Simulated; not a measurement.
# CdS (F-43m):V_Cd, thermodynamic levels from a 54-atom cell

Aim: at which Fermi levels does V_Cd in CdS (F-43m) change its charge? The model is a cell of 54 host atoms with 1 Cd taken out.

Calculated with an electronic-structure code; place-levels on r2SCAN runs: charge-transition levels and formation energies with image-charge correction and potential alignment at the atomic sites; PAW set soft_1.

## 1. Starting point

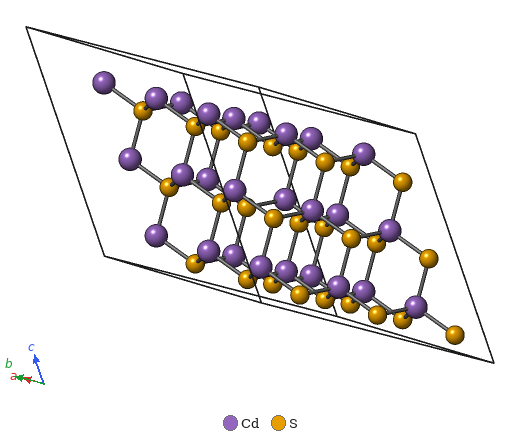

Start, viewed from a free direction; cadmium purple, sulfur orange.

The cell holds 53 atoms: 26 Cd and 27 S. Its edges and angles: a = 12.471 Å, b = 12.471 Å, c = 12.471 Å, α = 60.0°, β = 60.0°, γ = 60.0°. It derives from CdS (space group F-43m). Nearest the centre at fractional (0.667, 0.333, 0.667): S40 at 2.55 Å, S22 at 2.55 Å, S24 at 2.55 Å, S28 at 2.55 Å, Cd50 at 4.16 Å, Cd45 at 4.16 Å, Cd37 at 4.16 Å, Cd5 at 4.16 Å.

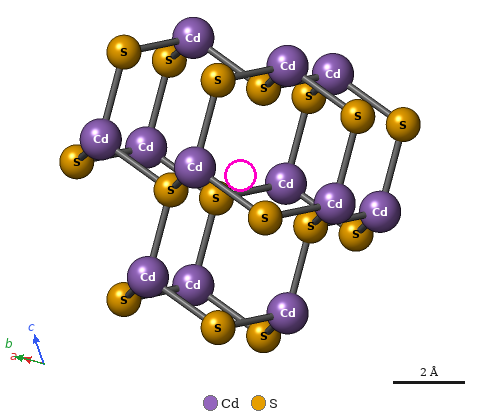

The atoms within 5 Å of the centre. A ring marks the centre wherever it is empty.

Structure file:

```xyz
53
Lattice="0.0000 8.8180 8.8180 8.8180 0.0000 8.8180 8.8180 8.8180 0.0000" Properties=species:S:1:pos:R:3 pbc="T T T"
Cd    0.0000    0.0000    0.0000
S     4.4090    4.4090    4.4090
Cd    2.9393    2.9393    0.0000
S     7.3484    7.3484    4.4090
Cd    5.8787    5.8787    0.0000
S    10.2877   10.2877    4.4090
Cd    2.9393    0.0000    2.9393
S     7.3484    4.4090    7.3484
Cd    5.8787    2.9393    2.9393
S    10.2877    7.3484    7.3484
Cd    8.8180    5.8787    2.9393
S    13.2270   10.2877    7.3484
Cd    5.8787    0.0000    5.8787
S    10.2877    4.4090   10.2877
Cd    8.8180    2.9393    5.8787
S    13.2270    7.3484   10.2877
Cd   11.7574    5.8787    5.8787
S    16.1664   10.2877   10.2877
Cd    0.0000    2.9393    2.9393
S     4.4090    7.3484    7.3484
Cd    2.9393    5.8787    2.9393
S     7.3484   10.2877    7.3484
Cd    5.8787    8.8180    2.9393
S    10.2877   13.2270    7.3484
Cd    2.9393    2.9393    5.8787
S     7.3484    7.3484   10.2877
Cd    5.8787    5.8787    5.8787
S    10.2877   10.2877   10.2877
Cd    8.8180    8.8180    5.8787
S    13.2270   13.2270   10.2877
Cd    5.8787    2.9393    8.8180
S    10.2877    7.3484   13.2270
Cd    8.8180    5.8787    8.8180
S    13.2270   10.2877   13.2270
Cd   11.7574    8.8180    8.8180
S    16.1664   13.2270   13.2270
Cd    0.0000    5.8787    5.8787
S     4.4090   10.2877   10.2877
Cd    2.9393    8.8180    5.8787
S     7.3484   13.2270   10.2877
Cd    5.8787   11.7574    5.8787
S    10.2877   16.1664   10.2877
Cd    2.9393    5.8787    8.8180
S     7.3484   10.2877   13.2270
Cd    5.8787    8.8180    8.8180
S    10.2877   13.2270   13.2270
S    13.2270   16.1664   13.2270
Cd    5.8787    5.8787   11.7574
S    10.2877   10.2877   16.1664
Cd    8.8180    8.8180   11.7574
S    13.2270   13.2270   16.1664
Cd   11.7574   11.7574   11.7574
S    16.1664   16.1664   16.1664
```

The host's dielectric constants go in as inputs: 6.49 for the electrons alone, 10.34 with the ions, computed on the host (DFPT, PBEsol, on the r2SCAN cell), and a cell off the functional's own equilibrium shifts the ionic part.

The cell's shortest repeat is 12.5 Å.

## 2. The runs of each charge state

Levels follow from differences of total energies between charge states, each relaxed by itself.

Random displacements of about 0.05 Å break the site symmetry at the start, so that the relaxation can reach a distorted minimum if there is one. Forces are taken at one point at (¼, ¼, ¼). The cell holds 2 electrons more than the neutral one, with a uniform background that keeps it neutral on the whole.

The sampling was tested on the host first: at the k-points planned (1x1x1 shifted 0.25 0.25 0.25) its energy lies 0.033 eV an atom from the dense-mesh value, so the final energies take a denser sampling.

One state's input; the others differ in charge, spin, start and seed, and in occupations where the table says so.

The input, qm2.relax/input.yaml:

```yaml
crystal:
  lattice:
    - [0.0, 2.93934313, 2.93934313]
    - [2.93934313, 0.0, 2.93934313]
    - [2.93934313, 2.93934313, 0.0]
  atoms:
    - { symbol: Cd, position: [0.0, 0.0, 0.0] }
    - { symbol: S, position: [0.75, 0.75, 0.75] }
  supercell: [3, 3, 3]
  defects: [{ vacancy: 46 }]
total_charge: -2
basis:
  ecutwfc: 500
  xc_grid: 2
hamiltonian:
  xc: r2scan
  pseudopotentials: { kind: paw, paw: { folder: soft_1 } }
kpoints:
  mp_grid: { grid: [1, 1, 1], shift: [0.25, 0.25, 0.25] }
scf:
  occupations: { method: fixed }
  max_iter: 100
output:
  forces: true
  charged_corrections: { epsilon: 6.49, static_epsilon: 10.34 }
relax:
  f_tol: 0.02
  max_steps: 80
  random_displacement: { amplitude: 0.05, seed: 560 }
checkpoint:
  write: "../qm2.relax.run"
  compress: false
  write_wavefunctions: true
  write_every: 100000
```

Command:

```bash
dft run input.yaml --threads 6 --pin off --max-ram 37683MiB --backend cuda --events-out ev --progress --plain --runs-dir out
```

Defect states can disperse in a cell of this size, so the energy is taken again at a 2×2×2 shifted mesh, on the relaxed structure.

The run of this state that the levels use, under r2SCAN:

The input, qm2.point/input.yaml:

```yaml
crystal:
  checkpoint: "../qm2.relax.run"
  host: checkpoint
total_charge: -2
basis:
  ecutwfc: 500
  xc_grid: 2
hamiltonian:
  xc: r2scan
  pseudopotentials: { kind: paw, paw: { folder: soft_1 } }
kpoints:
  mp_grid: { grid: [2, 2, 2], shift: [0.5, 0.5, 0.5] }
scf:
  occupations: { method: fermi_dirac, width: 0.01 }
  max_iter: 100
output:
  forces: true
  eigenvalues: true
  charged_corrections:
    epsilon: 6.49
    static_epsilon: 10.34
    defect_position: [0.666667, 0.333333, 0.666667]
  eigenstates: { localisation: true }
  populations: true
  band_densities: [{ bands: [v1, v1] }, { bands: [c1, c1] }]
  write_density: true
  write_potential: true
  volumetric_format: npy
  elf: true
checkpoint:
  read: "../qm2.relax.run"
  write: "../qm2.point.run"
  compress: false
  write_wavefunctions: false
  write_every: 100000
```

Relaxations under r2SCAN at one point at (¼, ¼, ¼); times on 1 × NVIDIA H100 80GB HBM3 with 6 threads of AMD EPYC 7R13 (Zen 3), shared host:

```csv
charge,moment (μB),occupations,outcome,steps,largest displacement against the far atoms (Å),time
−2,0,fixed,converged,5,0.20,13 s
−1,1,fixed,converged,5,0.23,24 s
0,0,fixed,not converged,-,-,5.8 s
0,0,fermi-dirac,converged,5,0.24,15 s
0,2,fixed,converged,6,0.25,22 s
+1,1,fixed,converged,5,0.26,37 s
+1,3,fixed,converged,8,0.23,31 s
```

Single points under r2SCAN at a 2×2×2 shifted mesh; times on 1 × NVIDIA H100 80GB HBM3 with 6 threads of AMD EPYC 7R13 (Zen 3), shared host:

```csv
charge,moment (μB),occupations,outcome,time
−2,0,fermi-dirac,converged,13 s
−1,1,fermi-dirac,converged,31 s
0,0,fermi-dirac,converged,14 s
0,2,fermi-dirac,converged,30 s
+1,1,fermi-dirac,converged,31 s
+1,3,fermi-dirac,converged,34 s
```

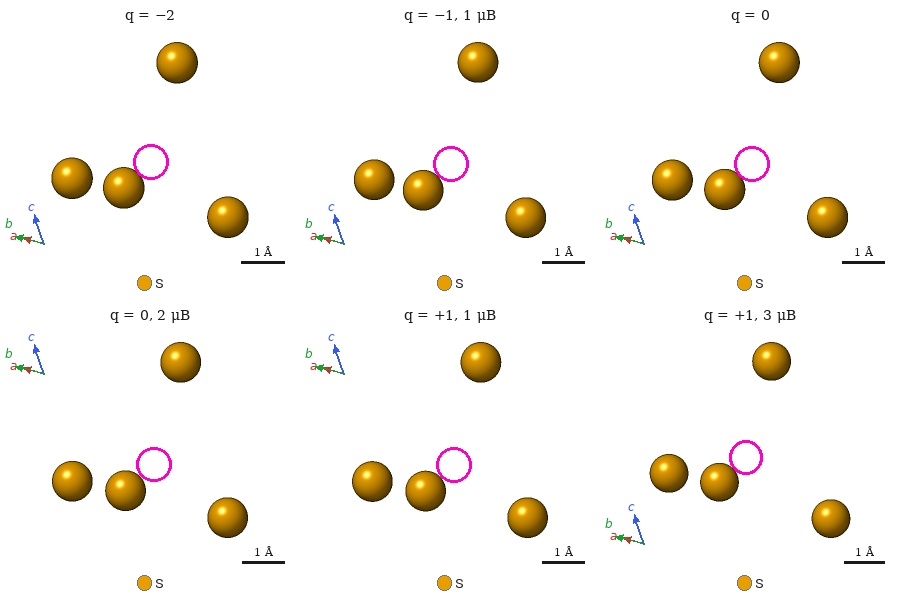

The structures near the centre after relaxation with r2SCAN, by charge. A ring marks the centre wherever it is empty. Bonds to atoms that aren't drawn are left out.

Distances (Å) from the ideal centre to the nearest atoms after relaxation with r2SCAN:

```csv
charge,moment (μB),1.,2.,3.,4.,5.,6.
−2,0,S 2.34,S 2.43,S 2.44,S 2.44,Cd 4.03,Cd 4.04
−1,1,S 2.32,S 2.41,S 2.54,S 2.55,Cd 4.04,Cd 4.04
0,0,S 2.31,S 2.49,S 2.51,S 2.51,Cd 4.04,Cd 4.04
0,2,S 2.29,S 2.56,S 2.56,S 2.56,Cd 4.03,Cd 4.04
+1,1,S 2.29,S 2.57,S 2.57,S 2.58,Cd 4.03,Cd 4.04
+1,3,S 2.53,S 2.54,S 2.55,S 2.78,Cd 4.10,Cd 4.11
```

## 3. Levels against the band edges, r2SCAN

A charged cell interacts with its images and the background, and its potential has another zero than the host's. place-levels removes the first by a point-charge model, screened by the static dielectric constant since the ions have relaxed around the charge, and the second by comparing potentials at atoms far from the defect.

The host is a run of the defect-free crystal in the same cutoffs, grids and k-points, so that basis and sampling errors cancel in part in the differences. The host is run in a cell of 2 atoms on a matching mesh. Its band edges are searched through the zone by a band path, so the gap is smaller than, or equal to, that on the mesh. Chemical potentials are energies per atom of Cd (hcp), run with the same functional and cutoff.

The input, levels.point.yaml:

```yaml
host:
  run: host.point.run
states: [qm2.point.run, qm1_M1.point.run, q0.point.run, q0_M2.point.run, qp1_M1.point.run, qp1_M3.point.run]
geometry_from:
  qm2.point.run: qm2.relax.run
  qm1_M1.point.run: qm1_M1.relax.run
  q0.point.run: q0.relax_smeared.run
  q0_M2.point.run: q0_M2.relax.run
  qp1_M1.point.run: qp1_M1.relax.run
  qp1_M3.point.run: qp1_M3.relax.run
  host.point.run: host.relax.run
chemical_potentials:
  Cd:
    energy: -8268.253598
    dataset: "<sha256 of the dataset>"
epsilon: 6.49
static_epsilon: 10.34
vertical:
  - { from: qm2.point.run, to: qm2.point_neutral.run }
  - { from: qm1_M1.point.run, to: qm1_M1.point_neutral.run }
  - { from: qp1_M1.point.run, to: qp1_M1.point_neutral.run }
  - { from: qp1_M3.point.run, to: qp1_M3.point_neutral.run }
```

Command:

```bash
dft place-levels levels.point.yaml -- --threads 6 --pin off --max-ram 37683MiB
```

Numbers of over 12 decimals in the logs are rounded to 6 here.

Output:

```text
[... repeated set-up lines and file paths are left out, and long positions are rounded to six places ...]
(+1/0) 0.000 eV above the valence edge (-0.157 eV without the band-filling correction), 1.537 eV under the conduction edge
(0/-1) 0.195 eV above the valence edge, 1.343 eV under the conduction edge
(-1/-2) 0.564 eV above the valence edge, 0.973 eV under the conduction edge
formation energy of charge +1: +4.633 eV with the Fermi level at the valence edge
formation energy of charge 0: +4.633 eV with the Fermi level at the valence edge
formation energy of charge -1: +4.827 eV with the Fermi level at the valence edge
formation energy of charge -2: +5.391 eV with the Fermi level at the valence edge
vertical -2 to 0: no energy, since no alignment is typed
  the change from vertical[0].from (qm2.point.run) to vertical[0].to (qm2.point_neutral.run): by its potential at epsilon 6.49 it stands at 0.604 0.270 0.604, with an rms radius of about 4.5 Å (2.6 2.6 2.6 Å across the planes of the cell's vectors); [...]
vertical -1 to 0: no energy, since no alignment is typed
[...]
vertical[0].to (qm2.point_neutral.run): levels filled in part (TS 0.016 eV): its energy is of no whole electron's
  vertical[1].from (qm1_M1.point.run): levels filled in part (TS 0.004 eV): its energy is of no whole electron's
  of vertical[1].from (qm1_M1.point.run): stability_check_not_made; [...]
  vertical[1].to (qm1_M1.point_neutral.run): levels filled in part (TS 0.015 eV): its energy is of no whole electron's
  vertical[2].from (qp1_M1.point.run): levels filled in part (TS 0.005 eV): its energy is of no whole electron's
  of vertical[2].from (qp1_M1.point.run): stability_check_not_made
  vertical[2].to (qp1_M1.point_neutral.run): levels filled in part (TS 0.014 eV): its energy is of no whole electron's
  vertical[3].from (qp1_M3.point.run): levels filled in part (TS 0.006 eV): its energy is of no whole electron's
  of vertical[3].from (qp1_M3.point.run): its moments are held at its close (magnetization.spin_locking), by a field of 0.046 eV a Bohr magneton, and its energy and levels are of the state that this holds: a run that lets them go can end lower; [...]
  vertical[3].to (qp1_M3.point_neutral.run): levels filled in part (TS 0.018 eV): its energy is of no whole electron's
```

Run time: 0.76 s. Hardware: 6 threads of AMD EPYC 7R13 (Zen 3), shared host.

Levels between the charges placed, in eV above the valence top:

```csv
,gap (eV),(+1/0),(0/−1),(−1/−2)
r2SCAN,1.54,0.00,0.19,0.56
```

Corrections by state:

```csv
charge,moment (μB),image terms and alignment (eV),band filling (eV),ε used,"over the lowest of its charge, as the program ranks them, band filling apart (eV)"
+1,1.0,-0.318,-0.157,10.34,0.000
0,2.0,0.000,-,-,0.000
−1,1.0,0.522,-,10.34,0.000
−2,0.0,1.287,-,10.34,0.000
+1,3.0,-0.288,-,10.34,0.038
0,0.0,0.000,-,-,0.055
```

The charged structures listed were also run neutral, and place-levels reads from each pair, by the potential or the spins, how wide the charge is by which they differ; that can be the carrier of either run.

```csv
charge,rms radius (Å),spread where it is widest against the cell (Å),wide from (Å),reading
+1,1.9,1.10,1.76,narrow
−1,5.2,3.19,1.76,wide
−2,4.5,2.61,1.76,wide
```

The neutral runs of these pairs need not share the spin of the lowest neutral state, and very wide values only mean spread over the cell.

From the program's caveats on the states, each cut to its opening words:

- charge +1 (1 μB): a band-filling correction moves a carrier to the host's band edge, which changes its energy by -0.157 eV
- charge +1 (1 μB): its alignment with the host at atomic sites is doubtful: the mean over the far sites moves by -0.1140 eV from their farther parts to their nearer, more than [...]
- charge +1 (1 μB), 0 (2 μB), −1 (1 μB), +1 (3 μB): flagged: stability check not made
- charge 0 (2 μB): its alignment with the host at atomic sites is doubtful: the mean over the far sites moves by -0.1624 eV from their farther parts to their nearer, more than [...]
- charge −1 (1 μB): it parts from the run at its places by a charge that spreads by about 3.2 Å along one vector (1.8 Å or more is wide), by its potential at epsilon 6.49, taken [...]
- charge −2: it parts from the run at its places by a charge that spreads by about 2.6 Å along one vector (1.8 Å or more is wide), by its potential at epsilon 6.49, taken [...]
- charge −2: its alignment with the host at atomic sites is doubtful: the mean over the far sites moves by +0.0557 eV from their farther parts to their nearer, more than [...]
- charge +1 (3 μB): it parts from the run at its places by a charge that spreads by about 1.8 Å along one vector (1.8 Å or more is wide), by its potential at epsilon 6.49, taken [...]
- charge +1 (3 μB): the host's ions (past the first shell or, of a walk that freed a part, those that it held) aren't shown at rest: they stand up to 0.092 Å off their sites, 0.59 [...]
- charge +1 (3 μB): its moments are held at its close (magnetization.spin_locking), by a field of 0.046 eV a Bohr magneton, and its energy and levels are of the state that this [...]
- charge 0: its alignment with the host at atomic sites is doubtful: the mean over the far sites moves by -0.0910 eV from their farther parts to their nearer, more than [...]

The host's formation energy from the elements is -0.806 eV per atom; it sets how far the chemical potentials can move.

Limit set by the element alone; other compounds of these elements are not counted. Chemical potentials from the elements' reference states: Cd 0.00 eV, S -1.61 eV. Formation energies (Cd-rich), with the Fermi level at the valence top and at the conduction bottom (gap 1.54 eV):

```csv
charge,at valence top (eV),at conduction bottom (eV),correction included (eV)
+1,4.63,6.17,-0.48
0,4.63,4.63,0.00
−1,4.83,3.29,0.52
−2,5.39,2.32,1.29
```

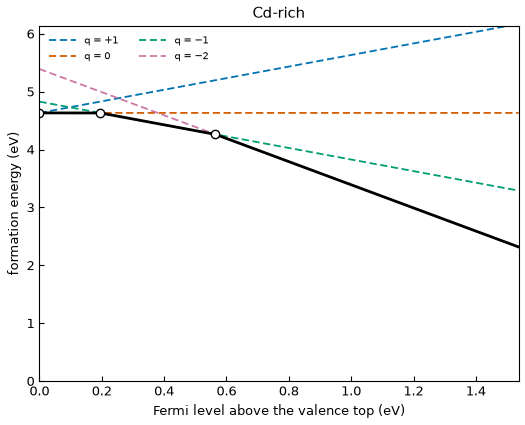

Formation energy against Fermi level; the thick line follows the lowest charge state and circles mark the transition levels.

Limit set by the element alone; other compounds of these elements are not counted. Chemical potentials from the elements' reference states: S 0.00 eV, Cd -1.61 eV. Formation energies (S-rich), with the Fermi level at the valence top and at the conduction bottom (gap 1.54 eV):

```csv
charge,at valence top (eV),at conduction bottom (eV),correction included (eV)
+1,3.02,4.56,-0.48
0,3.02,3.02,0.00
−1,3.22,1.68,0.52
−2,3.78,0.70,1.29
```

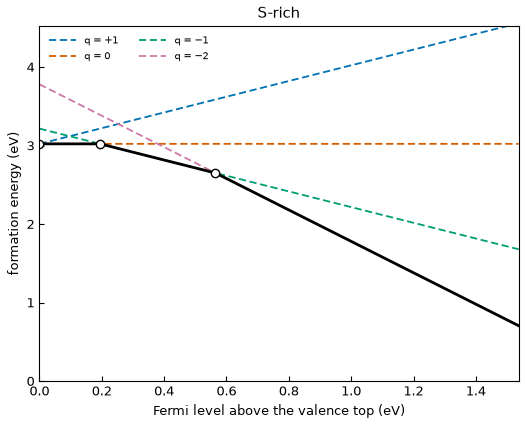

Formation energy against Fermi level; the thick line follows the lowest charge state and circles mark the transition levels.

The charge transition levels (eV, zero at the valence-band top of the host):

```csv
,conduction bottom,valence top
V_Cd,1.54,0.00
```

```csv
,level,energy (eV)
V_Cd,(+1/0),0.00
V_Cd,(0/−1),0.19
V_Cd,(−1/−2),0.56
```

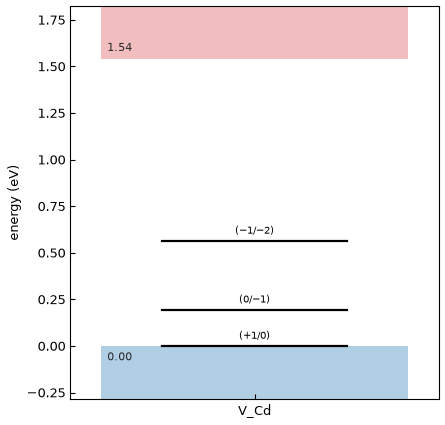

Charge transition levels. Shaded: valence and conduction bands.

## 4. Results

```json
{"gap of the host": "1.54 eV (r2SCAN)", "level (plus 1/0)": "0.00 eV above the valence top (-0.16 eV above the valence top without the band-filling term)", "level (0/minus 1)": "0.19 eV above the valence top", "level (minus 1/minus 2)": "0.56 eV above the valence top", "lowest of the charges placed, just above the valence top (0.02 eV)": "0", "lowest of the charges placed, just below the conduction bottom (0.02 eV)": "−2", "lowest formation energy at mid-gap of the charges run, Cd-rich": "3.85 eV", "lowest formation energy at mid-gap of the charges run, S-rich": "2.24 eV"}
```

What this shows: Of the charges placed (−2, −1, 0 and +1), the lowest changes at 0.19 eV (0/−1) and 0.56 eV (−1/−2) above the valence top, in a gap of 1.54 eV. (0/−1) and (−1/−2) lie nearer to a band edge than the share of the finite-size correction in them (0.52 and 0.77 eV), and that correction holds for a localised charge alone. Charges below −2 were not placed, so these runs say nothing of levels that involve them. States placed: +1 at 1 μB and 3 μB; 0 at 2 μB and 0 μB; −1 at 1 μB; −2 at 0 μB. Other spin states or structures, where not listed, weren't placed. The program finds carriers beyond a band edge of the host and adds a band-filling term at charge +1 (-0.16 eV); steps to such a charge show no bound level, and a defect level inside a band would be read the same way. The program doubts the alignment of potentials for at least one state, a sign that the cell is small. Keep in mind: r2SCAN makes the gap too small and tends to spread out bound carriers; spin–orbit coupling, which can matter with heavy atoms, is left out; force components of up to 0.20 eV/Å remain in a run at the final settings.

[Logs are printed without paths, hosts, clocks, repeated set-up lines and the standing remarks that a program may print on its own settings, such as how far it seeks lower states.]

[Hosts, paths, dates, database ids (printed as entryN), source tags and the programs' standing remarks are cut or masked in the printed files.]

[Where a table of states has a column of steps, it counts the stored structures, which are thinned; the runs took as many ionic steps or more.]

[A defect's name tells the site on which it was built; relaxed atoms can leave that site.]

[For some hosts the program warned that the k-mesh of the response run may be too coarse for force constants and the static dielectric constant; such warnings are not shown here.]
